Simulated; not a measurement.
# Mending a geometry relaxation on HfTaNO3

System: HfTaNO3 (P2, 6 atoms in the cell).
Method of run A: DFT, PBEsol, plane waves, PAW, Ueff = 20 eV on Ta d, no spin polarisation.

The structure derives from a Materials Project entry. Some settings of this run were made unusual or wrong on purpose. Text and figures count atoms from 1; the logs count them from 0 in places.

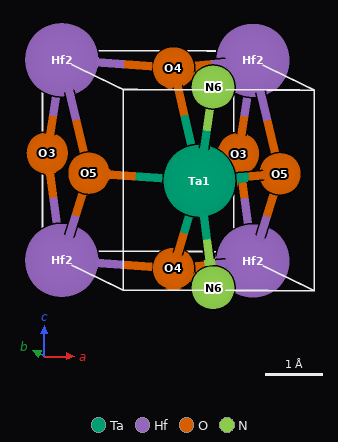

Fig. 1: The input geometry (ball-and-stick view of the cell of the calculation, set on other vectors, seen slightly off an axis; atoms are numbered from 1 in the order of the input). An atom can appear more than once, as a periodic image.

## Input, run A
```yaml
crystal:
  lattice:
    - [3.523455, -0.0704691, 0.0]
    - [-0.07179178, 3.589589, 0.0]
    - [0.0, 0.0, 5.294251]
  atoms:
    - { symbol: Ta, position: [0.5, 0.5, 0.760672] }
    - { symbol: Hf, position: [0.0, 0.0, 0.238067] }
    - { symbol: O, position: [0.0, 0.5, 0.059211] }
    - { symbol: O, position: [0.5, 0.0, 0.438362] }
    - { symbol: O, position: [0.0, 0.5, 0.57461] }
    - { symbol: "N", position: [0.5, 0.0, 0.929078] }
hamiltonian:
  xc: pbesol
  pseudopotentials: { kind: paw }
  hubbard: { sites: [{ species: Ta, l: d, u_eff: 20.0 }] }
kpoints:
  mp_grid: { grid: [6, 6, 4] }
scf:
  occupations: { method: fermi_dirac, width: 0.05 }
  max_iter: 75
output:
  forces: true
  stress: true
  eigenvalues: true
relax:
  f_tol: 0.01
  max_steps: 40
```

Command:
```bash
dft run input.yaml --threads 2 --pin off --max-ram 5632MiB --backend cpu --events-out ev --progress --plain --runs-dir out
```

Hardware: 2 threads of AMD EPYC (Zen 5), 16 GiB of memory available, shared host.

## Output, shortened to warnings, some set-up lines, iterations and results (run A)
```
Warning: output.stress: scf.convergence.dr2_threshold = 1e-7 eV (the SCF's general default) is looser than the 6e-10 eV advised for a printed stress (1e-10 eV for each atom of the cell: 6). What an SCF threshold leaves in a stress goes as its square root, and in the free energy as the threshold itself, and one threshold admits the most on a small cell: of the crystals measured, under no hybrid …
Basis set: ecut = 420 eV, 1295 PW (Γ), exchange–correlation on 48×48×72 points (8 copies of the dense FFT grid, shifted against one another)
Symmetry: 2 space group operations
k-points: 60 of 144 (time reversal used)
Initial density: superposition of atomic densities (chi_scale 0.1, normalization cell, long waves of neutral atoms under a Hubbard term (reshape's long-wave potential 0.07 eV rms, cloud 2.46 Å wide))
[...]
SCF iter   1: F=—  HF=-27460.838751 eV  |F-HF|=—  |Δ(HF+E_count)|=         —  Δρ=1.40e-1  dr2=2.29e1  ethr=3.10e-3  ⟨swp⟩=6.1  Hψ=9376  notcnv=0  defer=4
SCF iter   2: F=—  HF=-27456.289088 eV  |F-HF|=—  |Δ(HF+E_count)|=    4.55e0  Δρ=6.28e-2  dr2=4.13e0  ethr=3.10e-3  ⟨swp⟩=3.3  Hψ=5323  notcnv=0  defer=111
SCF iter   3: F=—  HF=-27455.411413 eV  |F-HF|=—  |Δ(HF+E_count)|=   8.78e-1  Δρ=3.55e-2  dr2=7.94e-1  ethr=3.10e-3  ⟨swp⟩=3.8  Hψ=5347  notcnv=0  defer=102
SCF iter   4: F=—  HF=-27455.282274 eV  |F-HF|=—  |Δ(HF+E_count)|=   1.29e-1  Δρ=1.29e-2  dr2=7.92e-2  ethr=1.28e-3  ⟨swp⟩=4.3  Hψ=5280  notcnv=0  defer=97
SCF iter   5: F=—  HF=-27455.350511 eV  |F-HF|=—  |Δ(HF+E_count)|=   6.82e-2  Δρ=8.11e-3  dr2=3.47e-2  ethr=1.28e-4  ⟨swp⟩=3.7  Hψ=4422  notcnv=0  defer=104
[... 91 lines ...]
SCF iter   6: F=—  HF=-27455.563873 eV  |F-HF|=—  |Δ(HF+E_count)|=   2.56e-6  Δρ=2.90e-5  dr2=5.25e-7  ethr=1.30e-9  ⟨swp⟩=3.2  Hψ=4530  notcnv=0  defer=100
SCF iter   7: F=—  HF=-27455.563874 eV  |F-HF|=—  |Δ(HF+E_count)|=   1.76e-6  Δρ=2.21e-5  dr2=2.57e-7  ethr=8.46e-10  ⟨swp⟩=3.5  Hψ=4900  notcnv=0  defer=100
SCF iter   8: F=-27455.563874 eV  HF=-27455.563875 eV  |F-HF|=8.78e-8  |Δ(HF+E_count)|=   1.79e-7  Δρ=1.20e-5  dr2=8.85e-8  ethr=1.61e-10  ⟨swp⟩=8.4  Hψ=12382  notcnv=0
SCF 9 converged in 8 iterations: F = -27455.563874 eV  dr2 = 8.85e-8
relax step   9: F+E_penalty+E_count = -27455.56387441 eV  Δ(F+E_penalty+E_count) = -6.661e-5 eV  max|allowed force component| = 5.530e-3 eV/Å  Δτ_max = 0.0021 Å  (8 SCF …
SCF converged after 8 iterations
Free energy (F): -27455.563874 eV
Harris-Foulkes:  -27455.563875 eV  (|F-HF|=8.78e-8)
Internal energy: -27455.563874 eV  (E = F + TS)
E sigma→0 (E₀):  -27455.563874 eV
Fermi energy:    17.079949 eV
--- Per-component energies (eV) ---
  E_band       = -99.909763
  E_kinetic    = 1438.349784
  E_local      = -7531.795652  (includes V_loc(G=0)·N_el)
  E_nonlocal   = -1034.277016
  E_hartree    = 3330.681558
  E_xc         = -792.087596
  E_vxc        = -825.555631  (∫ρ·V_xc dr)
  E_hubbard    = 14.416977  (on-site DFT+U / exact-exchange correction)
  E_vhub       = 9.029357  (the Hubbard potential's part of the band-sum identity)
  E_paw        = -15656.694964  (= ΣΔE_a)
  E_vpaw       = 1182.977484  (= ΣTr[D̂ρ^β])
  E_aug_tail   = 0.007806  (compensation charges beyond the density's cutoff)
  E_ewald      = -7225.763472
  E_core_change = 1.598701  (= ΣΔE_core)
  E_smearing   = -0.000000  (= −TS)
  E_closure    = 0.000000  (closes the sum)
  Σ components = -27455.563874   (vs F -27455.563874, Δ=0.00e0)
--- Forces (eV/Å), atoms counted from 1 ---
  atom   1  Ta     0.00000000     0.00000000    -0.00554696
  atom   2  Hf     0.00000000     0.00000000     0.00269382
  atom   3  O     -0.00000000     0.00000000    -0.00432639
  atom   4  O     -0.00000000     0.00000000    -0.00304168
  atom   5  O      0.00000000     0.00000000     0.00478518
  atom   6  N      0.00000000     0.00000000     0.00533474
  max |Σ_I F_I| component: 1.01e-4 eV/Å
--- Stress (GPa, compression-positive) ---
        6.311881       8.174660      -0.000000
        8.174660       3.045952       0.000000
       -0.000000       0.000000      -8.007238
  P = ⅓ Tr σ = 0.4502 GPa (4.502 kbar)
Occupation matrices written to [file]
--- Relaxed structure (9 steps of the walk, 7 accepted, 0 SCFs on fresh bases) ---
  F+E_penalty+E_count = -27455.56387441 eV   max|allowed force component| = 5.530e-3 eV/Å
  atoms:
    - { symbol: Ta, position: [0.5, 0.5, 0.7523044538046324] }
    - { symbol: Hf, position: [-1.1134869012437548e-18, -2.1859444017807133e-20, 0.23139485720958952] }
    - { symbol: O, position: [-1.734723475976807e-18, 0.49999999999999994, 0.043901223201375635] }
    - { symbol: O, position: [0.49999999999999994, 0.0, 0.46598119851813685] }
    - { symbol: O, position: [-3.469446951953614e-18, 0.49999999999999994, 0.5496217536492383] }
    - { symbol: N, position: [0.49999999999999994, 0.0, 0.9567965136170276] }
```

What should be changed in this input?

Answer. This input holds a deliberate fault: an enormous or negative U (`hamiltonian.hubbard`). Such a U drives the occupations to unphysical values. The program still converged, but the numbers can't be taken as results for the intended system. Warnings of the run: the SCF threshold is looser than advised for the printed stress.

A run of the same system that converges differs from this input as follows (lines with − go, lines with + come):
```diff
-  hubbard: { sites: [{ species: Ta, l: d, u_eff: 20.0 }] }
-  max_iter: 75
```

## Output, shortened to warnings, some set-up lines, iterations and results (run B)
```
Warning: output.stress: scf.convergence.dr2_threshold = 1e-7 eV (the SCF's general default) is looser than the 6e-10 eV advised for a printed stress (1e-10 eV for each atom of the cell: 6). What an SCF threshold leaves in a stress goes as its square root, and in the free energy as the threshold itself, and one threshold admits the most on a small cell: of the crystals measured, under no hybrid …
Basis set: ecut = 420 eV, 1295 PW (Γ), exchange–correlation on 48×48×72 points (8 copies of the dense FFT grid, shifted against one another)
Symmetry: 2 space group operations
k-points: 60 of 144 (time reversal used)
Initial density: superposition of atomic densities (neutral atoms: chi_scale 0, normalization atom), corrected by the library's trained network
[...]
SCF iter   1: F=—  HF=-27473.595980 eV  |F-HF|=—  |Δ(HF+E_count)|=         —  Δρ=1.83e-2  dr2=1.91e-1  ethr=1.77e-3  ⟨swp⟩=6.0  Hψ=9389  notcnv=0  defer=4
SCF iter   2: F=—  HF=-27473.553114 eV  |F-HF|=—  |Δ(HF+E_count)|=   4.29e-2  Δρ=4.32e-3  dr2=9.19e-3  ethr=3.08e-4  ⟨swp⟩=2.0  Hψ=3938  notcnv=0  defer=129
SCF iter   3: F=—  HF=-27473.551666 eV  |F-HF|=—  |Δ(HF+E_count)|=   1.45e-3  Δρ=2.06e-3  dr2=2.08e-3  ethr=1.48e-5  ⟨swp⟩=2.0  Hψ=3098  notcnv=0  defer=129
SCF iter   4: F=—  HF=-27473.551480 eV  |F-HF|=—  |Δ(HF+E_count)|=   1.86e-4  Δρ=5.85e-4  dr2=2.15e-4  ethr=3.35e-6  ⟨swp⟩=2.0  Hψ=3665  notcnv=0  defer=129
SCF iter   5: F=—  HF=-27473.551376 eV  |F-HF|=—  |Δ(HF+E_count)|=   1.04e-4  Δρ=2.04e-4  dr2=3.97e-5  ethr=3.47e-7  ⟨swp⟩=2.0  Hψ=3942  notcnv=0  defer=129
[... 44 lines ...]
SCF iter   2: F=—  HF=-27473.555270 eV  |F-HF|=—  |Δ(HF+E_count)|=   1.51e-4  Δρ=1.26e-4  dr2=5.81e-6  ethr=8.15e-8  ⟨swp⟩=1.8  Hψ=3149  notcnv=0
SCF iter   3: F=—  HF=-27473.555268 eV  |F-HF|=—  |Δ(HF+E_count)|=   1.46e-6  Δρ=5.73e-5  dr2=1.26e-6  ethr=9.36e-9  ⟨swp⟩=2.0  Hψ=3681  notcnv=0
SCF iter   4: F=-27473.555268 eV  HF=-27473.555268 eV  |F-HF|=1.90e-8  |Δ(HF+E_count)|=   2.29e-7  Δρ=1.16e-5  dr2=8.00e-8  ethr=1.61e-10  ⟨swp⟩=6.0  Hψ=10914  notcnv=0
SCF 8 converged in 4 iterations: F = -27473.555268 eV  dr2 = 8.00e-8
relax step   8: F+E_penalty+E_count = -27473.55526793 eV  Δ(F+E_penalty+E_count) = -3.138e-5 eV  max|allowed force component| = 4.444e-3 eV/Å  Δτ_max = 0.0012 Å  (4 SCF …
SCF converged after 4 iterations
Free energy (F): -27473.555268 eV
Harris-Foulkes:  -27473.555268 eV  (|F-HF|=1.90e-8)
Internal energy: -27473.555268 eV  (E = F + TS)
E sigma→0 (E₀):  -27473.555268 eV
Fermi energy:    15.477115 eV
--- Per-component energies (eV) ---
  E_band       = -129.364876
  E_kinetic    = 1438.136118
  E_local      = -7565.086434  (includes V_loc(G=0)·N_el)
  E_nonlocal   = -1030.040570
  E_hartree    = 3335.860386
  E_xc         = -791.487824
  E_vxc        = -824.707243  (∫ρ·V_xc dr)
  E_paw        = -15658.406270  (= ΣΔE_a)
  E_vpaw       = 1180.607291  (= ΣTr[D̂ρ^β])
  E_aug_tail   = 0.007626  (compensation charges beyond the density's cutoff)
  E_ewald      = -7204.137001
  E_core_change = 1.598701  (= ΣΔE_core)
  E_smearing   = -0.000000  (= −TS)
  E_closure    = 0.000000  (closes the sum)
  Σ components = -27473.555268   (vs F -27473.555268, Δ=0.00e0)
--- Forces (eV/Å), atoms counted from 1 ---
  atom   1  Ta     0.00000000     0.00000000     0.00438362
  atom   2  Hf    -0.00000000     0.00000000    -0.00184583
  atom   3  O     -0.00000000     0.00000000    -0.00024513
  atom   4  O     -0.00000000     0.00000000    -0.00185419
  atom   5  O      0.00000000     0.00000000    -0.00032555
  atom   6  N      0.00000000     0.00000000    -0.00047224
  max |Σ_I F_I| component: 3.59e-4 eV/Å
--- Stress (GPa, compression-positive) ---
       -7.547686       6.453986      -0.000000
        6.453986      -6.484050       0.000000
       -0.000000       0.000000      -5.456668
  P = ⅓ Tr σ = -6.4961 GPa (-64.961 kbar)
--- Relaxed structure (8 steps of the walk, 6 accepted, 0 SCFs on fresh bases) ---
  F+E_penalty+E_count = -27473.55526793 eV   max|allowed force component| = 4.444e-3 eV/Å
  atoms:
    - { symbol: Ta, position: [0.5, 0.5, 0.7607640747624786] }
    - { symbol: Hf, position: [-2.258444470183443e-19, -4.43367051809564e-21, 0.23671371385245352] }
    - { symbol: O, position: [0.0, 0.49999999999999994, 0.059108369246327994] }
    - { symbol: O, position: [0.49999999999999994, 0.0, 0.4374067625082614] }
    - { symbol: O, position: [0.0, 0.49999999999999994, 0.5787303543893663] }
    - { symbol: N, position: [0.49999999999999994, 0.0, 0.9272767252411126] }
```

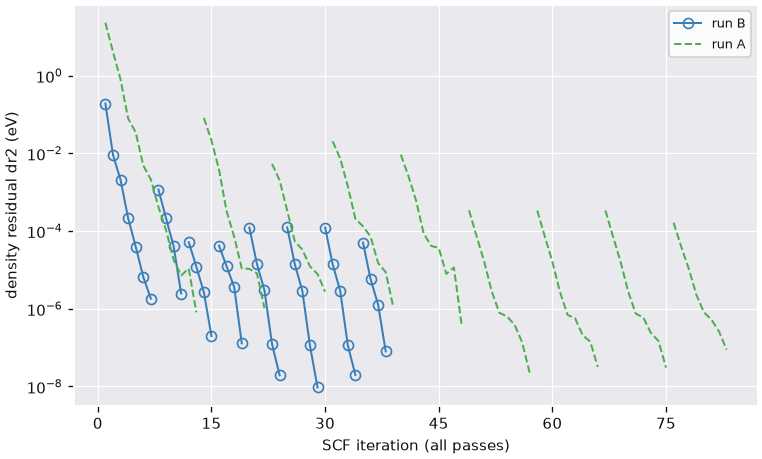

Fig. 2: Convergence of the two runs: density residual dr2 against the SCF iteration. A break in a curve parts two SCF passes. Run B takes 38 iterations in all, and run A takes 83.

## The two runs side by side

```csv
quantity,run A,run B
outcome,converged,converged
free energy per atom (eV),−4575.9273,−4578.9259
gap on the mesh (eV),2.95,1.79
pressure (GPa),0.45,−6.50
largest force (eV/Å),0.006,0.004
SCF iterations,83,38
irreducible k-points,60,60
wall time (shared host),29 s,13 s
```

The total energies belong to different models, so their difference says nothing on which is more stable or more accurate. The gap on the mesh goes from 2.95 to 1.79 eV. The pressure goes from 0.45 to −6.50 GPa. U penalises partly filled orbitals: filled states of the shell move down and empty ones up, so the larger U gives the wider gap. The SCF takes 38 iterations over all geometry steps against 83. On the same kind of shared host run B took about 0.46 times as long. The two runs start from different initial densities, which also moves the count.

Notes on run B: The program warns: the SCF threshold is looser than advised for the printed stress. Spin–orbit coupling is left out, which matters for Hf and Ta. The cell is under a tension of 6.5 GPa at this level, so it is not at its equilibrium volume.
